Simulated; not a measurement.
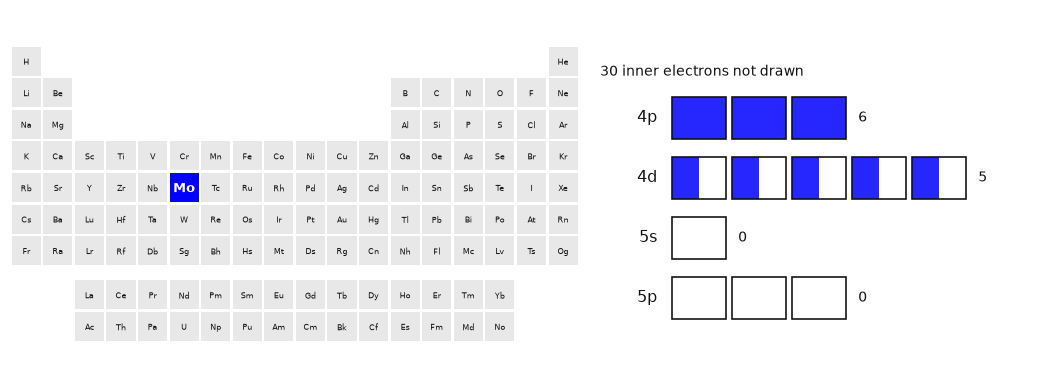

*Left, the place of molybdenum in the periodic table; right, the outer shells as the input fills them: a box for each of the 2l + 1 orbitals, shaded by the share of the shell that is filled, with the electron count at the right.*

## Mo⁺: atomic calculation

The molybdenum ion Mo⁺ in the configuration [Kr] 4d5. Computed at this level: non-relativistic Kohn-Sham, BLYP, spin-unpolarised, spherical densities, point nucleus (the in-house radial solver).

### Results in brief

- outcome: converged
- total energy: −3977.2327 hartree
- kinetic energy: 3975.5398 hartree
- electron–nucleus energy: −9460.1916 hartree
- Hartree energy: 1628.9972 hartree
- exchange–correlation energy: −121.578092 hartree
- radius at density 0.001 e/bohr³: 4.00 bohr
- SCF iterations: 14
- hardware: 1 CPU thread, shared host

### Remarks

Relativity is left out, which matters for an atom this heavy.

### Input
```
Z 42
configuration [Kr] 4d5 5s0 5p0
relativity non-relativistic
functional b88,lyp
spin unpolarised
nucleus point
```

Energies in input and log are in hartree, lengths in bohr.

### The program's output
```
1s      1   2.0000        -710.56886468
2s      1   2.0000         -98.86840512
2p      1   6.0000         -91.09580604
3s      1   2.0000         -16.95371903
3p      1   6.0000         -13.96646986
3d      1  10.0000          -8.48929762
4s      1   2.0000          -2.47655413
4p      1   6.0000          -1.62983974
4d      1   5.0000          -0.38648371
5s      1   0.0000          -0.34944081
5p      1   0.0000          -0.21699849
Etot -3977.2326642779917
Ekin 3975.539796477241
Encl -9460.191612225522
Eh 1628.997243308147
Exc -121.5780918378574
err 3.1410505337090867e-09
it 14
```

### Orbitals

| orbital | occupation | energy (eV) | ⟨r⟩ (bohr) | outer maximum (bohr) |
| --- | --- | --- | --- | --- |
| 1s | 2 | −19335.6 | 0.03630 | 0.0240 |
| 2s | 2 | −2690.3 | 0.1587 | 0.134 |
| 2p | 6 | −2478.8 | 0.1360 | 0.106 |
| 3s | 2 | −461.334 | 0.4410 | 0.395 |
| 3p | 6 | −380.047 | 0.4359 | 0.382 |
| 3d | 10 | −231.006 | 0.4146 | 0.322 |
| 4s | 2 | −67.390 | 1.136 | 1.01 |
| 4p | 6 | −44.350 | 1.249 | 1.08 |
| 4d | 5 | −10.517 | 1.882 | 1.37 |
| 5s | 0 | −9.509 | 3.358 | 2.89 |
| 5p | 0 | −5.905 | 4.217 | 3.59 |

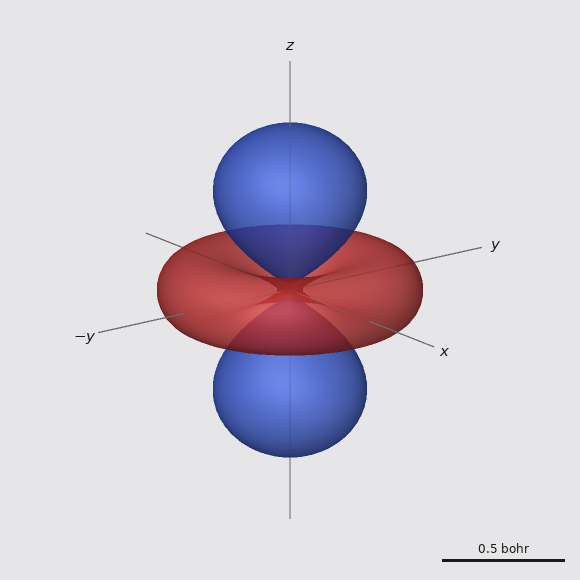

*The 3d(z²) orbital. The radial function comes from the spherical calculation and is multiplied by a real spherical harmonic; the overall sign is chosen so that the largest lobe of P(r) is positive. The surface of constant |ψ| that holds about 80 % of the electron is drawn, blue where ψ is positive and red where it is negative.*

It has two nodal cones about z and no radial node. The maximum of P² lies at 0.322 bohr, ⟨r⟩ = 0.415 bohr, 90 % of the charge lies within 0.662 bohr, and the eigenvalue is −231.0 eV, with 10 electrons in the shell.

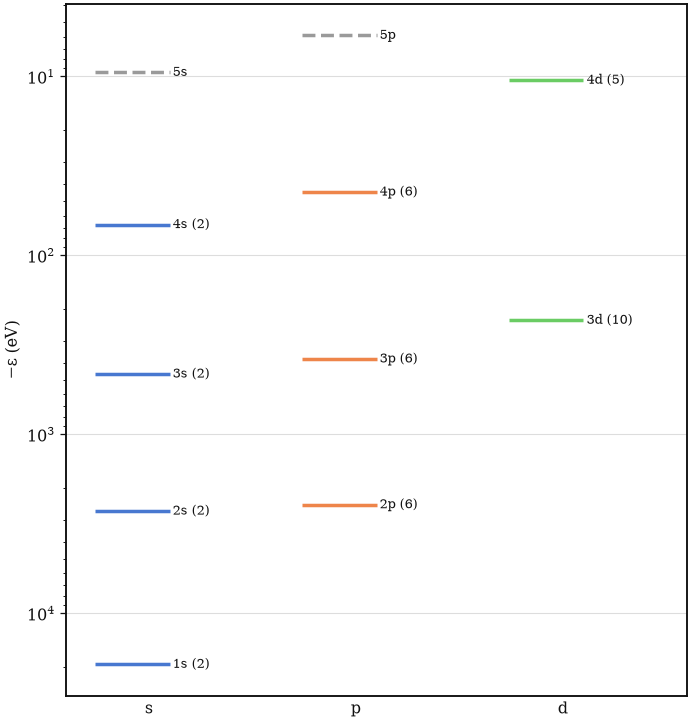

*The occupied levels and a few empty ones, on a logarithmic scale of binding energy, are drawn (occupations in brackets, empty levels dashed).*

The highest occupied level is 4d at −10.5 eV. The highest 6 occupied levels, from the top down, are 4d (−10.5 eV), 4p (−44.4 eV), 4s (−67.4 eV), 3d (−231.0 eV), 3p (−380.0 eV), 3s (−461.3 eV). The lowest empty level drawn is 5s at −9.51 eV. The semi-empirical ionisation energy (NIST) is 16.2 eV; minus the highest level, 10.5 eV, lies 35 % below it, as is usual for a semilocal functional, whose potential decays too fast. Relativity, left out here, matters at this nuclear charge.

Cost: the run behind this took 0.05 s (wall time) on one thread (processor not recorded).
